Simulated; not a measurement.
Run report: Ga$_{16}$SnAs$_{15}$ (charge −1), single-point calculation (part 1 of 2)

- system: Ga$_{16}$SnAs$_{15}$ (defect cell, 32 atoms in the cell, total charge −1)
- method: DFT, LDA, plane waves, PAW, no spin polarisation

The structure derives from a Materials Project entry.

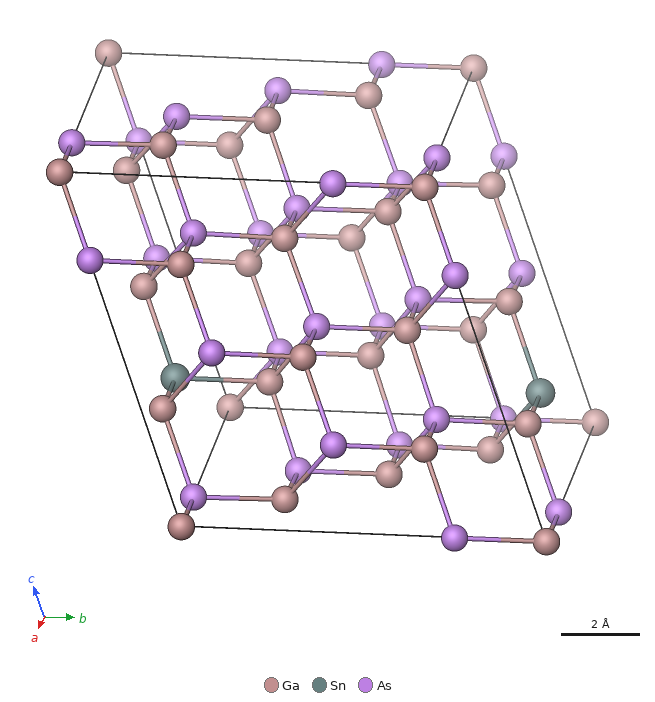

Fig. 1: The structure (ball-and-stick view of the cell of the calculation, seen at an oblique angle). Near neighbours in the crystal (not all of them lie inside the picture): Ga has 3 As at 2.42 Å and 1 Sn at 2.50 Å; Ga has 4 As at 2.41 to 2.43 Å; Sn has 4 Ga at 2.50 Å; As has 4 Ga at 2.41 to 2.43 Å.

Input file:
```yaml
crystal:
  lattice:
    - [-5.603381592, 5.603381592, -5.603381592]
    - [5.603381592, -5.603381592, -5.603381592]
    - [-5.603381592, -5.603381592, 5.603381592]
  atoms:
    - { symbol: Ga, position: [0.2413331918, 0.7424090298, -0.008325626] }
    - { symbol: Ga, position: [0.0009768026, 0.7495664649, 0.2498233729] }
    - { symbol: Ga, position: [0.750377002, 0.7528334061, 0.5006843867] }
    - { symbol: Ga, position: [0.4994979086, 0.501879688, -0.0010287237] }
    - { symbol: Ga, position: [0.4995646783, 0.7495656854, 0.7512206305] }
    - { symbol: Ga, position: [0.2484519405, 0.5018360712, 0.2497670562] }
    - { symbol: Ga, position: [-0.0018906305, 0.4990775758, 0.4975710503] }
    - { symbol: Ga, position: [0.7503754628, 0.2513912678, 0.0020667555] }
    - { symbol: Ga, position: [0.747003872, 0.4989974549, 0.7483426648] }
    - { symbol: Ga, position: [0.4996293522, 0.2586045822, 0.2498505249] }
    - { symbol: Ga, position: [0.2517447012, 0.2513718892, 0.5006571426] }
    - { symbol: Ga, position: [0.0009187214, 0.0004781174, -0.0010109333] }
    - { symbol: Ga, position: [-0.0018398585, 0.2481730833, 0.7484151183] }
    - { symbol: Ga, position: [0.757377229, 0.0003824946, 0.2497298248] }
    - { symbol: Ga, position: [0.4994727511, 0.0004686446, 0.5079789531] }
    - { symbol: Ga, position: [0.2484454281, 0.0004238567, 0.7511935779] }
    - { symbol: Sn, position: [0.4993526142, 0.0004381747, 0.2498455226] }
    - { symbol: As, position: [0.2484399296, 1.0005053197, 0.5030858313] }
    - { symbol: As, position: [0.9994301781, 1.000477204, 0.7498623137] }
    - { symbol: As, position: [0.7527820512, 0.7494626982, 0.2497976224] }
    - { symbol: As, position: [0.7527231793, 1.0005075309, 0.9987912596] }
    - { symbol: As, position: [0.4994280865, 0.7493877514, 0.5029903053] }
    - { symbol: As, position: [0.2463178584, 0.7472623844, 0.7455424008] }
    - { symbol: As, position: [-0.0005867071, 0.5004354596, 0.2498290519] }
    - { symbol: As, position: [0.9951190816, 0.7471501666, 0.9965000829] }
    - { symbol: As, position: [0.7505720032, 0.5048285755, 0.5009069228] }
    - { symbol: As, position: [0.4993768272, 0.50042924, 0.7498136356] }
    - { symbol: As, position: [0.2485527223, 0.2537385041, 0.2498100149] }
    - { symbol: As, position: [0.2462736406, 0.4962720151, -0.003385794] }
    - { symbol: As, position: [1.0036430502, 0.2514127302, 0.5007503653] }
    - { symbol: As, position: [0.7505663583, 0.2515193256, 0.754052155] }
    - { symbol: As, position: [0.499443881, 0.2536496172, -0.0012777451] }
  host:
    lattice:
      - [0.0, 2.801690796, 2.801690796]
      - [2.801690796, 0.0, 2.801690796]
      - [2.801690796, 2.801690796, 0.0]
    atoms:
      - { symbol: Ga, position: [0.0, 0.0, 0.0] }
      - { symbol: As, position: [0.75, 0.75, 0.75] }
total_charge: -1
basis:
  ecutwfc: "33.1 Ry"
  xc_grid: 2
  ecutrho_ratio: 8
kpoints:
  mp_grid: { grid: [3, 3, 3], shift: [0.0, 0.0, 0.0] }
hamiltonian:
  xc: lda
scf:
  occupations: { method: gaussian, width: 0.02 }
output:
  forces: true
  eigenvalues: true
```

Run as:
```bash
dft run input.yaml --threads 4 --pin off --max-ram 8192MiB --backend cpu --events-out ev --progress --plain --runs-dir out
```

Output:
```
Engine: dft, x86_64-unknown-linux-gnu
Pseudopotentials: kind: paw
Pseudopotential: Ga, paw, valence charge 13, recommended cutoff 420 eV (normal), Ga.paw
Pseudopotential: Sn, paw, valence charge 14, recommended cutoff 420 eV (normal), Sn.paw
Pseudopotential: As, paw, valence charge 15, recommended cutoff 420 eV (normal), As.paw
Functional definition: SPW92
  exchange = slater_x
  correlation = pw_c
Crystal: 32 atoms, lattice volume = 703.737 Å³
Basis set: ecut = 450.3484423711014 eV, 15395 PW (Γ), exchange–correlation on 192×192×192 points (8 copies of the dense FFT grid, shifted against one another)
Bands: 269, of which v1, the nominal top of the filled ones, is band 224 counted from 1 (223 counted from 0)
Symmetry: 1 space group operations
Space group: P1 (ITA 1), of the structure as read, at distance tolerance 8.9e-5 Å
k-points: 14 of 27 (time reversal used)
Non-local potential: Ga, projectors of the file, l = 0: 2, l = 1: 2, l = 2: 3, l = 3: 1
Non-local potential: Sn, projectors of the file, l = 0: 2, l = 1: 2, l = 2: 2, l = 3: 2
Non-local potential: As, projectors of the file, l = 0: 2, l = 1: 2, l = 2: 3, l = 3: 1
PAW form: soft (Blöchl's): semilocal exchange-correlation on the pseudo side does not see the compensation charge
PAW frozen core: Ga, regenerated for the run's functional, and the local potential with it (the file was generated under x = pbe(κ = 0.804, μ = 0.2195149727645171), c = pbe(β = 0.06672455060314922))
PAW frozen core: Sn, regenerated for the run's functional, and the local potential with it (the file was generated under x = pbe(κ = 0.804, μ = 0.2195149727645171), c = pbe(β = 0.06672455060314922))
PAW frozen core: As, regenerated for the run's functional, and the local potential with it (the file was generated under x = pbe(κ = 0.804, μ = 0.2195149727645171), c = pbe(β = 0.06672455060314922))
PAW one-centre angular grid: Ga, 590 points (default); XC on 64 Gauss nodes
PAW one-centre angular grid: Sn, 590 points (default); XC on 64 Gauss nodes
PAW one-centre angular grid: As, 590 points (default); XC on 64 Gauss nodes
Initial density: superposition of atomic densities (neutral atoms scaled as one to the charged cell's electrons: chi_scale 0, normalization atom), corrected by the library's trained network
Initial wavefunctions: pseudopotential atomic-orbital guess
Functional: x = slater, c = lda
SCF iter   1: F=—  HF=-136796.927722 eV  |F-HF|=—  |Δ(HF+E_count)|=         —  Δρ=1.26e-2  dr2=6.31e-1  ethr=1.77e-3  ⟨swp⟩=6.0  Hψ=14820  notcnv=0  defer=5
preconditioner: auto → Resta (q_TF=auto, 2.530 Å⁻¹)  ε∞=3.7  [insulator: Δε(μ)=0.319 eV  Ē_g=14.685 eV  σ=0.020 eV  W_gap=1.00  n_scr=200 (ndim 8)  ℏωp=24.2 eV  f_vac=0.074  D(μ)=0.00/eV (n_scr^D=0)  ε∞_Penn≈3.7]
SCF iter   2: F=—  HF=-136796.673977 eV  |F-HF|=—  |Δ(HF+E_count)|=   2.54e-1  Δρ=4.28e-3  dr2=8.80e-2  ethr=1.41e-4  ⟨swp⟩=2.0  Hψ=6496  notcnv=0  defer=560
SCF iter   3: F=—  HF=-136796.629975 eV  |F-HF|=—  |Δ(HF+E_count)|=   4.40e-2  Δρ=2.07e-3  dr2=2.14e-2  ethr=1.97e-5  ⟨swp⟩=2.0  Hψ=5362  notcnv=0  defer=434
automatic band count: iteration 3 solves 260 bands in place of 269: the levels show a gap, and the empty bands left out lie too high to hold charge; the band table lists the bands solved (type scf.n_extra_bands for more)
SCF iter   4: F=—  HF=-136796.622558 eV  |F-HF|=—  |Δ(HF+E_count)|=   7.42e-3  Δρ=5.75e-4  dr2=2.17e-3  ethr=4.78e-6  ⟨swp⟩=2.0  Hψ=5292  notcnv=0  defer=434
SCF iter   5: F=—  HF=-136796.623026 eV  |F-HF|=—  |Δ(HF+E_count)|=   4.68e-4  Δρ=1.73e-4  dr2=2.57e-4  ethr=4.85e-7  ⟨swp⟩=2.0  Hψ=6339  notcnv=0  defer=434
SCF iter   6: F=—  HF=-136796.622940 eV  |F-HF|=—  |Δ(HF+E_count)|=   8.58e-5  Δρ=4.51e-5  dr2=1.59e-5  ethr=5.75e-8  ⟨swp⟩=2.0  Hψ=6342  notcnv=0  defer=434
SCF iter   7: F=—  HF=-136796.622822 eV  |F-HF|=—  |Δ(HF+E_count)|=   1.18e-4  Δρ=1.81e-5  dr2=1.76e-6  ethr=3.56e-9  ⟨swp⟩=2.0  Hψ=6342  notcnv=0  defer=434
SCF iter   8: F=—  HF=-136796.622824 eV  |F-HF|=—  |Δ(HF+E_count)|=   1.86e-6  Δρ=6.91e-6  dr2=2.40e-7  ethr=3.94e-10  ⟨swp⟩=2.0  Hψ=5292  notcnv=0  defer=434
SCF iter   9: F=-136796.622824 eV  HF=-136796.622824 eV  |F-HF|=6.80e-8  |Δ(HF+E_count)|=   2.02e-7  Δρ=2.40e-6  dr2=3.09e-8  ethr=2.23e-11  ⟨swp⟩=9.6  Hψ=15726  notcnv=0
SCF 1 converged in 9 iterations: F = -136796.622824 eV  dr2 = 3.09e-8
  greatest PAW one-centre occupation: 0.999 electrons in one spin orbital (limit 2), on the As atom at site 17 (counted from 0), in its partial waves of l = 2
SCF converged after 9 iterations
Free energy (F): -136796.622824 eV
Harris-Foulkes:  -136796.622824 eV  (|F-HF|=6.80e-8)
Internal energy: -136796.622824 eV  (E = F + TS)
E sigma→0 (E₀):  -136796.622824 eV
Fermi energy:    8.789501 eV
--- Per-component energies (eV) ---
  E_band       = -4830.973395
  E_kinetic    = 3638.791535
  E_local      = -61309.388867  (includes V_loc(G=0)·N_el)
  E_nonlocal   = -3180.244931
  E_hartree    = 30925.761044
  E_xc         = -2687.248505
  E_vxc        = -2259.488308  (∫ρ·V_xc dr)
  E_paw        = -60904.923161  (= ΣΔE_a)
  E_vpaw       = -3572.169564  (= ΣTr[D̂ρ^β])
  E_aug_tail   = -0.000040  (compensation charges beyond the density's cutoff)
  E_ewald      = -43338.578927
  E_core_change = 59.209028  (= ΣΔE_core)
  E_smearing   = -0.000000  (= −TS)
  E_closure    = 0.000000  (closes the sum)
  E_deformation_potential = -14.678559  (in the stress; not in F)
  Σ components = -136796.622824   (vs F -136796.622824, Δ=0.00e0)
--- Forces (eV/Å), atoms counted from 1 ---
  atom   1  Ga    -0.00041311     0.00161813     0.00079072
  atom   2  Ga     0.00136350    -0.00059014     0.00137780
  atom   3  Ga    -0.00105981    -0.00000380     0.00022507
  atom   4  Ga     0.00104609     0.00074282    -0.00079369
  atom   5  Ga     0.00115232    -0.00082930     0.00080085
  atom   6  Ga    -0.00183401     0.00108962    -0.00076361
  atom   7  Ga     0.00097039     0.00099146    -0.00009796
  atom   8  Ga    -0.00047425    -0.00034393     0.00068693
  atom   9  Ga    -0.00123100     0.00038543    -0.00137793
  atom  10  Ga     0.00194814    -0.00145693     0.00026679
  atom  11  Ga     0.00045514    -0.00050658     0.00044753
  atom  12  Ga     0.00115963     0.00020773    -0.00072009
  atom  13  Ga     0.00097894    -0.00114008    -0.00012145
  atom  14  Ga    -0.00106289     0.00030688    -0.00220124
  atom  15  Ga     0.00051000     0.00001600    -0.00024631
  atom  16  Ga    -0.00127484     0.00051189    -0.00160163
  atom  17  Sn    -0.00100073     0.00061335    -0.00087911
  atom  18  As    -0.00039915     0.00030778    -0.00010553
  atom  19  As     0.00025538     0.00070681     0.00097010
  atom  20  As    -0.00056123     0.00031844     0.00119493
  atom  21  As    -0.00098061     0.00014491     0.00010502
  atom  22  As    -0.00060118    -0.00011083     0.00028494
  atom  23  As     0.00033512    -0.00024649     0.00077038
  atom  24  As     0.00000900    -0.00038365    -0.00045619
  atom  25  As    -0.00002497    -0.00096341    -0.00009245
  atom  26  As     0.00101696     0.00020600     0.00038192
  atom  27  As    -0.00084851     0.00005037    -0.00003467
  atom  28  As     0.00099160    -0.00104225     0.00107324
  atom  29  As     0.00109474     0.00079518     0.00097881
  atom  30  As    -0.00132590    -0.00001875    -0.00126407
  atom  31  As    -0.00026214    -0.00073793     0.00064952
  atom  32  As     0.00006735    -0.00063854    -0.00024875
  max |Σ_I F_I| component: 1.71e-7 eV/Å
--- Band table (eV; the first three rows and the last of 14) ---
  k-point 0: bands = ["-27.0066", "-27.0066", "-27.0066", "-27.0065", "-27.0064", "-27.0064", "-27.0030", "-27.0030", "-27.0030", "-27.0018", "-27.0017", "-27.0017", "-27.0013", "-27.0012", "-27.0012", "-27.0012", "-27.0012", "-27.0010", "-27.0006", "-27.0006", "-27.0005", "-26.9999", "-26.9999", "-26.9999", "-26.9997", "-26.9996", "-26.9996", "-26.9995", "-26.9994", "-26.9994", "-26.9992", "-26.9992", "-26.9992", "-26.9962", "-26.9962", "-26.9961", "-26.9921", "-26.9921", "-26.9920", "-26.9906",
      "-26.9906", "-26.9905", "-26.9902", "-26.9900", "-26.9900", "-26.9899", "-26.9898", "-26.9898", "-26.9895", "-26.9894", "-26.9894", "-26.9839", "-26.9838", "-26.9838", "-26.9835", "-26.9835", "-26.9834", "-26.9833", "-26.9833", "-26.9833", "-26.9833", "-26.9833", "-26.9833", "-26.9832", "-26.9832", "-26.9832", "-26.9832", "-26.9831", "-26.9831", "-26.9831", "-26.9831", "-26.9830", "-26.9829", "-26.9828", "-26.9824", "-11.9035", "-11.9034", "-11.9033", "-11.8346", "-11.8346",
      "-6.7912", "-6.7645", "-6.7645", "-6.7626", "-6.7626", "-6.7460", "-6.7460", "-6.7459", "-6.7288", "-6.7288", "-6.7288", "-6.7170", "-6.7170", "-6.7169", "-6.6599", "-6.6599", "-6.6599", "-6.6465", "-6.6455", "-6.6455", "-6.6455", "-6.6425", "-6.6425", "-6.6425", "-6.6400", "-6.6400", "-6.6393", "-6.6393", "-6.6393", "-6.6351", "-6.6250", "-6.6250", "-6.6250", "-6.6231", "-6.6230", "-6.6230", "-6.6060", "-6.6060", "-6.6060", "-6.5881",
      "-6.5881", "-6.5881", "-6.5878", "-6.5878", "-6.5877", "-6.5851", "-6.5851", "-6.5851", "-6.5842", "-6.5842", "-6.5842", "-6.5831", "-6.5831", "-6.5831", "-6.5825", "-6.5825", "-6.5801", "-6.5731", "-6.5731", "-6.5731", "-6.3564", "-6.3563", "-6.3561", "-6.3519", "-6.3499", "-6.3498", "-6.3498", "-6.3469", "-6.3468", "-6.2909", "-6.2907", "-6.2905", "-6.2568", "-6.2567", "-6.2566", "-6.2556", "-6.2555", "-6.2555", "-6.2538", "-6.2537",
      "-4.6372", "-3.0332", "-3.0332", "-3.0035", "-3.0035", "-3.0033", "-2.9651", "-2.9649", "-2.9649", "-2.9190", "-2.9189", "-2.9189", "-2.3501", "-2.0533", "-2.0533", "0.0396", "1.3344", "1.3345", "1.3345", "2.4651", "2.4654", "2.4655", "2.4995", "2.4996", "2.5096", "2.5097", "2.5097", "2.7522", "2.7525", "2.7530", "3.5171", "4.7513", "4.7515", "4.7515", "4.7559", "4.7560", "4.7979", "4.7980", "4.7982", "4.8772",
      "5.0051", "5.0053", "5.0053", "5.5313", "5.5314", "5.5315", "5.7224", "5.7225", "5.7226", "6.9806", "6.9806", "6.9807", "7.0047", "7.0503", "7.0503", "7.0504", "7.0809", "7.0809", "7.5825", "7.5825", "7.5826", "8.6215", "8.6216", "8.6217", "8.9561", "9.6336", "9.6336", "9.7185", "9.8851", "9.8851", "9.8852", "10.9270", "10.9271", "10.9273", "10.9941", "10.9943", "10.9944", "11.0762", "11.0763", "11.2179",
      "11.2180", "11.2181", "11.7202", "12.0681", "12.0682", "12.0682", "13.8290", "13.8294", "13.8450", "13.8455", "13.8456", "13.8515", "13.8526", "13.8542", "13.8784", "13.8873", "13.9423", "13.9428", "13.9431", "13.9633"]
```

The run behind this (32 atoms in its input) took 2.7 min of wall time on 4 threads of Intel Xeon at 2.1 GHz (Emerald Rapids), with a peak memory of 5.3 GiB. The machine was shared, so the time is rough. The program was a development build.
